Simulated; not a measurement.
# RbBr: symmetry broken, then relaxed, part 3 of 4

Aim: for RbBr, break the symmetry and see whether a relaxation comes back.

DFT PBE, scalar-relativistic, plane waves, PAW. The steps go on from the part before.

## 6. Zero of the scan

Contents of input.yaml:

```yaml
crystal:
  lattice:
    - [4.1929010518, 0.0, 0.0]
    - [0.0, 4.1929010518, 0.0]
    - [0.0, 0.0, 4.1929010518]
  atoms:
    - { symbol: Rb, position: [0.0, 0.0, 0.0] }
    - { symbol: Br, position: [0.5, 0.5, 0.5] }
basis:
  ecutwfc: 420
kpoints:
  mp_grid: { grid: [6, 6, 6] }
hamiltonian:
  xc: pbe
scf:
  occupations: { method: gaussian, width: 0.05 }
output:
  forces: true
  stress: true
  eigenvalues: true
  write_density: true
  write_potential: true
  elf: true
  volumetric_format: npy
```

Command:

```sh
> dft run input.yaml --threads 1 --pin off --max-ram 2560MiB --backend cpu --events-out ev --progress --plain --runs-dir out
```

The program printed:

```text
Warning: RAYON_NUM_THREADS=1 ignored (pool sized by the plan → 1); use --threads N
Engine: dft, aarch64-unknown-linux-gnu
Pseudopotentials: kind: paw
Pseudopotential: Rb, paw, valence charge 9, recommended cutoff 420 eV (normal), Rb.paw
Pseudopotential: Br, paw, valence charge 7, recommended cutoff 420 eV (normal), Br.paw
Functional definition: PBE
  parameter kappa = 0.804
  parameter beta = 0.06672455060314922
  exchange = pbe_x(kappa = kappa, mu = beta*pi^2/3)
  correlation = pbe_c(beta = beta)
Crystal: 2 atoms, lattice volume = 73.713 Å³
Basis set: ecut = 420 eV, 1419 PW (Γ), exchange–correlation on 60×60×60 points (8 copies of the dense FFT grid, shifted against one another)
Bands: 12, of which v1, the nominal top of the filled ones, is band 8 counted from 1 (7 counted from 0)
Symmetry: 48 space group operations
Space group: Pm-3m (ITA 221), of the structure as read, at distance tolerance 4.2e-5 Å
k-points: 20 of 216
Non-local potential: Rb, projectors of the file, l = 0: 3, l = 1: 2, l = 2: 2
Non-local potential: Br, projectors of the file, l = 0: 2, l = 1: 2, l = 2: 2
PAW form: soft (Blöchl's): semilocal exchange-correlation on the pseudo side does not see the compensation charge
PAW one-centre angular grid: Rb, 110 points (default); XC on 64 Gauss nodes
PAW one-centre angular grid: Br, 110 points (default); XC on 64 Gauss nodes
Initial density: superposition of atomic densities (neutral atoms: chi_scale 0, normalization atom), corrected by the library's trained network
Initial wavefunctions: pseudopotential atomic-orbital guess
Functional: x = pbe(κ = 0.804, μ = 0.2195149727645171), c = pbe(β = 0.06672455060314922)
SCF iter   1: F=—  HF=-6053.959824 eV  |F-HF|=—  |Δ(HF+E_count)|=         —  Δρ=3.44e-4  dr2=1.07e-4  ethr=1.77e-3  ⟨swp⟩=8.4  Hψ=1705  notcnv=0
preconditioner: auto → none  [insulator: Δε(μ)=3.921 eV  Ē_g=13.316 eV  σ=0.050 eV  W_gap=1.00  n_scr=6 (ndim 8)  ℏωp=16.2 eV  f_vac=0.000  D(μ)=0.00/eV (n_scr^D=0)  ε∞_Penn≈2.5]
SCF iter   2: F=—  HF=-6053.960231 eV  |F-HF|=—  |Δ(HF+E_count)|=   4.08e-4  Δρ=1.76e-4  dr2=2.88e-5  ethr=6.66e-7  ⟨swp⟩=3.4  Hψ=707  notcnv=0
SCF iter   3: F=—  HF=-6053.960300 eV  |F-HF|=—  |Δ(HF+E_count)|=   6.90e-5  Δρ=1.09e-4  dr2=1.30e-5  ethr=1.80e-7  ⟨swp⟩=2.0  Hψ=380  notcnv=0
SCF iter   4: F=—  HF=-6053.960295 eV  |F-HF|=—  |Δ(HF+E_count)|=   4.99e-6  Δρ=2.90e-5  dr2=5.34e-7  ethr=8.15e-8  ⟨swp⟩=2.0  Hψ=307  notcnv=0
SCF iter   5: F=—  HF=-6053.960296 eV  |F-HF|=—  |Δ(HF+E_count)|=   7.64e-7  Δρ=1.10e-5  dr2=1.21e-7  ethr=3.34e-9  ⟨swp⟩=2.4  Hψ=364  notcnv=0
SCF iter   6: F=-6053.960296 eV  HF=-6053.960296 eV  |F-HF|=4.74e-10  |Δ(HF+E_count)|=   3.19e-8  Δρ=1.24e-6  dr2=8.80e-10  ethr=6.25e-10  ⟨swp⟩=10.3  Hψ=1763  notcnv=0
SCF 1 converged in 6 iterations: F = -6053.960296 eV  dr2 = 8.80e-10
SCF converged after 6 iterations
Free energy (F): -6053.960296 eV
Harris-Foulkes:  -6053.960296 eV  (|F-HF|=4.74e-10)
Internal energy: -6053.960296 eV  (E = F + TS)
E sigma→0 (E₀):  -6053.960296 eV
Fermi energy:    4.321305 eV
--- Per-component energies (eV) ---
  E_band       = -97.219468
  E_kinetic    = 326.560425
  E_local      = -735.704830  (includes V_loc(G=0)·N_el)
  E_nonlocal   = 243.193396
  E_hartree    = 179.451218
  E_xc         = -396.028835
  E_vxc        = -241.676904  (∫ρ·V_xc dr)
  E_paw        = -4864.557523  (= ΣΔE_a)
  E_vpaw       = -48.493443  (= ΣTr[D̂ρ^β])
  E_aug_tail   = -0.000001  (compensation charges beyond the density's cutoff)
  E_ewald      = -806.874147
  E_smearing   = -0.000000  (= −TS)
  E_closure    = 0.000000  (closes the sum)
  Σ components = -6053.960296   (vs F -6053.960296, Δ=0.00e0)
--- Forces (eV/Å), atoms counted from 1 ---
  atom   1  Rb    -0.00000000     0.00000000     0.00000000
  atom   2  Br     0.00000000     0.00000000    -0.00000000
  max |Σ_I F_I| component: 1.27e-29 eV/Å
--- Stress (GPa, compression-positive) ---
        0.038137       0.000000       0.000000
        0.000000       0.038137       0.000000
        0.000000       0.000000       0.038137
  P = ⅓ Tr σ = 0.0381 GPa (0.381 kbar)
--- Band table (eV; the first three rows and the last of 20) ---
  k-point 0: bands = ["-22.8225", "-10.1817", "-6.8100", "-6.8100", "-6.8100", "2.2081", "2.2081", "2.2081", "6.2837", "7.9895", "7.9895", "12.1537"]
  k-point 1: bands = ["-22.8184", "-10.1786", "-6.8438", "-6.8003", "-6.8003", "1.7506", "2.1954", "2.1954", "6.9082", "8.1892", "8.5347", "12.0221"]
  k-point 2: bands = ["-22.8102", "-10.1741", "-6.9050", "-6.7807", "-6.7807", "1.0520", "2.1685", "2.1685", "8.1975", "8.7421", "9.5907", "11.9245"]
  k-point 19: bands = ["-22.7762", "-9.9243", "-7.0055", "-7.0055", "-7.0055", "1.1367", "1.1367", "1.1367", "10.4279", "10.4279", "10.4279", "11.4868"]
```

It took 1.8 s on 1 thread of Arm Neoverse V2, shared host; peak memory 0.29 GiB.

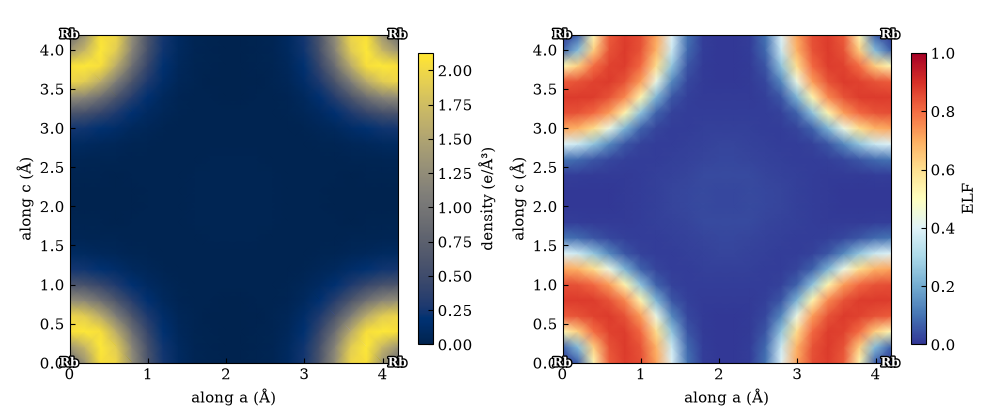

Density (left) and ELF (right) in a lattice plane of the grid's cell (edges 4.19 and 4.19 Å, at 0.000 of the third edge), which holds Rb. Only atoms in the plane are labelled. Both are smooth fields of the valence electrons: close to the nuclei they are not physical.

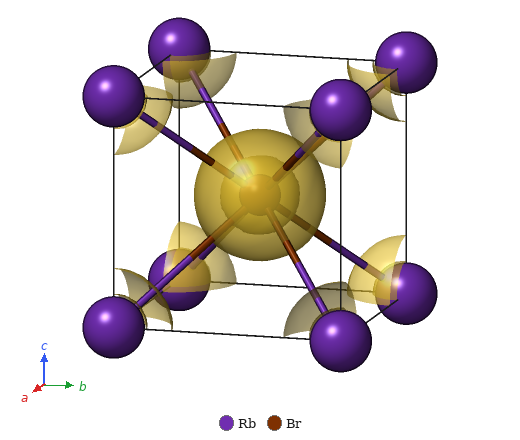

Surface of ELF = 0.82, drawn in one cell.

The highest ELF values outside the cores: 0.88 in the shell around Br, 0.9 Å from Br.

The reference gives a free energy of -6053.9603 eV, pressure 0.04 GPa, largest force 0.000 eV/Å and gap on the mesh 3.93 eV.

## 7. Breaking the symmetry

Atom 2 moved 1.20 Å. Displacements in the unstrained cell, with the mean shift removed:

```csv
atom,ux (Å),uy (Å),uz (Å)
Rb1,0.185,-0.085,0.564
Br2,-0.185,0.085,-0.564
```

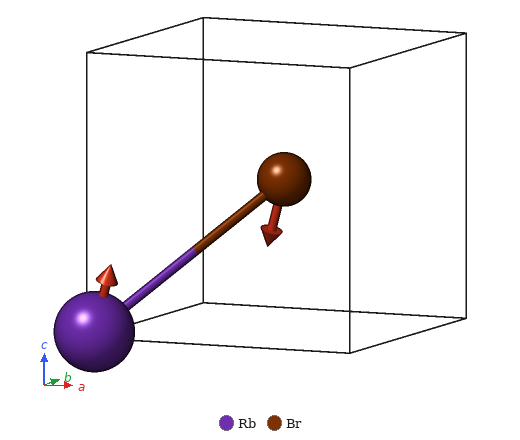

The displacements as arrows, enlarged. Each atom of the cell is drawn once.

## 8. Single point of the disturbed structure

Edit input.yaml of step 6 so:

```diff
@@ -6,4 +6,4 @@
   atoms:
-    - { symbol: Rb, position: [0.0, 0.0, 0.0] }
-    - { symbol: Br, position: [0.5, 0.5, 0.5] }
+    - { symbol: Rb, position: [0.0440616418, -0.0203899238, 0.1346111069] }
+    - { symbol: Br, position: [0.4559383582, 0.5203899238, 0.3653888931] }
 basis:
```

Command:

```sh
> dft run input.yaml --threads 1 --pin off --max-ram 2560MiB --backend cpu --events-out ev --progress --plain --runs-dir out
```

The program printed, cut to the lines that bear on the results:

```text
Warning: RAYON_NUM_THREADS=1 ignored (pool sized by the plan → 1); use --threads N
[...]
[... 4 set-up lines as earlier in the session ...]
[...]
Crystal: 2 atoms, lattice volume = 73.713 Å³
[...]
  atom   1  Rb    -1.46698177     0.90287566    -1.15178546
  atom   2  Br     1.46698373    -0.90287793     1.15179742
[...]
--- Stress (GPa, compression-positive) ---
        7.585166      -2.576407       3.255147
       -2.576407       9.339026      -1.983449
        3.255147      -1.983449       2.860677
  P = ⅓ Tr σ = 6.5950 GPa (65.950 kbar)
--- Band table (eV; the first three rows and the last of 112) ---
  k-point 0: bands = ["-22.5055", "-10.4767", "-6.6206", "-6.5509", "-6.5039", "1.8650", "1.9170", "2.1381", "6.2414", "8.0269", "10.1446", "11.5986"]
[...]
```

Wall time 10 s (1 thread of Arm Neoverse V2, shared host); peak memory 0.4 GiB.

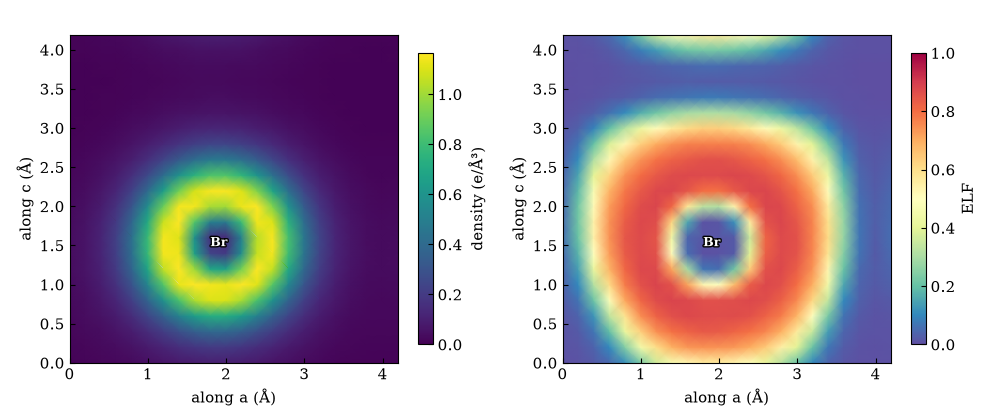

Density (left) and ELF (right) in a lattice plane of the grid's cell (edges 4.19 and 4.19 Å, at 0.520 of the third edge), which holds Br. Only atoms in the plane are labelled. Both are smooth fields of the valence electrons: close to the nuclei they are not physical.

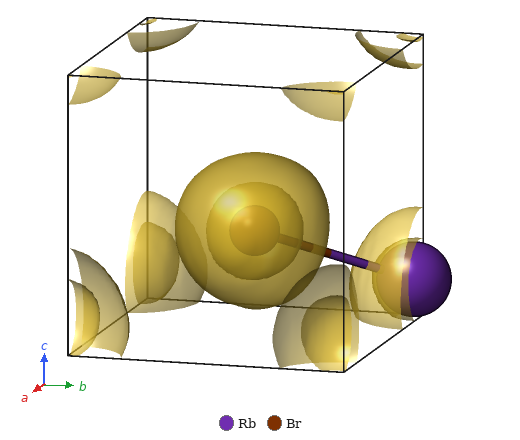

Surface of ELF = 0.83, drawn in one cell.

Maxima of ELF outside the ion cores: 0.89 in the shell around Br, 0.9 Å from Br.

## 9. Changing settings: scf.algorithm direct_min, accuracy medium

Edit input.yaml of step 8 so:

```diff
@@ -16,9 +16,7 @@
   occupations: { method: gaussian, width: 0.05 }
+  algorithm: direct_min
 output:
   forces: true
+  eigenvalues: true
   stress: true
-  eigenvalues: true
-  write_density: true
-  write_potential: true
-  elf: true
-  volumetric_format: npy
+accuracy: medium
```

Command:

```sh
> dft run input.yaml --threads 1 --pin off --max-ram 2560MiB --backend cpu --events-out ev --progress --plain --runs-dir out
```

The program printed, cut to the lines that bear on the results:

```text
Warning: RAYON_NUM_THREADS=1 ignored (pool sized by the plan → 1); use --threads N
[...]
[... 4 set-up lines as earlier in the session ...]
[...]
Crystal: 2 atoms, lattice volume = 73.713 Å³
[...]
  atom   1  Rb    -1.46703238     0.90289668    -1.15184459
  atom   2  Br     1.46698423    -0.90287824     1.15178679
[...]
--- Stress (GPa, compression-positive) ---
        7.585246      -2.576419       3.255164
       -2.576419       9.339105      -1.983462
        3.255164      -1.983462       2.860620
  P = ⅓ Tr σ = 6.5950 GPa (65.950 kbar)
--- Band table (eV; the first three rows and the last of 112) ---
  k-point 0: bands = ["-22.5054", "-10.4765", "-6.6205", "-6.5508", "-6.5038", "1.8651", "1.9171", "2.1383", "6.2415", "8.0270", "10.1446", "11.5987"]
[...]
```

Run time: 13 s. Hardware: 1 thread of Arm Neoverse V2, shared host; peak memory 0.44 GiB.

```csv
run,ending,energy change,pressure (GPa),gap (eV),force (eV/Å),cycles,time
step 8,converged,0,6.6,3.96,2.07,6,10 s
variant,converged,0.0 meV/atom,6.6,3.96,2.07,4,13 s
```

With the changed solver the energy agrees within 0.5 meV/atom.

(Continued in part 4 of 4.)
